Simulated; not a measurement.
# Capture of a hole: V_O in Al₂O₃

An O vacancy (V_O) in Al₂O₃ (R3̄c), in a supercell of 80 atoms. It takes up a hole and goes from charge +1 to +2, without light: the energy goes into the lattice (PBE curves).

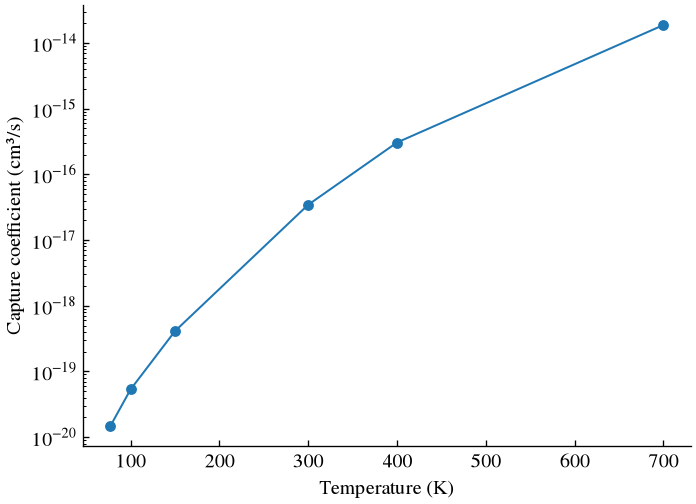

At 300 K the coefficient is 3.4 × 10⁻¹⁷ cm³/s. With 1 × 10¹⁵ such defects per cm³ a free hole would last about 29 s if nothing else caught it; capture with light isn't counted. From 77 to 700 K it changes by a factor of 1.3 × 10⁶, upwards, as is usual for capture by vibrations. Only one effective coordinate of the defect is counted, no long-range polar vibration of the host. In PBE each capture sets 2.24 eV free, which goes into vibrations; as the gap is too small there, the true figure may well be larger. Such rates depend exponentially on the curves, so errors of a power of ten or more are common, and a semilocal functional misplaces the level.

Unless a measurement is named, the values are calculated.

Measured cost of this study's runs, whether or not they are used above, all on 4 threads of Arm Neoverse V2, shared host:

| run | level | formula | atoms | charge | k-mesh | cutoff | runs | wall time |
| --- | --- | --- | --- | --- | --- | --- | --- | --- |
| relaxation of atoms | PBE | Al32O47 | 79 | 0 to +2 | 1×1×1 | 420 eV | 2 | 21 s each |
| relaxation of atoms | PBE, spin-polarised | Al32O47 | 79 | +1 | 1×1×1 | 420 eV | 1 | 36 s |
| relaxation of atoms | PBE | Al2O3 | 10 | 0 | 2×2×2 | 420 eV | 1 | 0.98 s |
| SCF, from a saved state | PBE | Al32O47 | 79 | 0 to +2 | 1×1×1 | 420 eV to 820 eV | 26 | 2.8 to 18 s each |
| SCF and fields at the nuclei, from a saved state | PBE, spin-polarised | Al32O47 | 79 | +1 | 1×1×1 | 420 eV | 1 | 13 s |
| SCF and bands | PBE | Al2O3 | 10 | 0 | 2×2×2 to 7×7×7 | 420 eV | 2 | 2.3 to 3.5 s each |
| SCF, from a saved state | PBE, spin-polarised | Al32O47 | 79 | +1 | 1×1×1 | 420 eV to 820 eV | 22 | 5.7 to 38 s each |
| SCF | PBE | Al32O47 | 79 | 0 | 1×1×1 | 820 eV | 1 | 19 s |
| SCF and states at listed k-points, from a saved state | PBE | Al2O3 | 10 | 0 | 7×7×7 | 420 eV | 1 | 1.2 s |
| phonons of some atoms, from a saved state | PBE | Al32O47 | 79 | 0 | 1×1×1 | 420 eV | 1 | 4 min |
| SCF | PBE, spin-polarised | Al32O47 | 79 | +1 | 1×1×1 | 820 eV | 1 | 40 s |
| capture-carriers (post-processing) | PBE | Al32O47 | 79 | +2 | – | – | 1 | 0.31 s |

Each time is that of one step. Some steps read the files of earlier runs, which need not all be listed here.
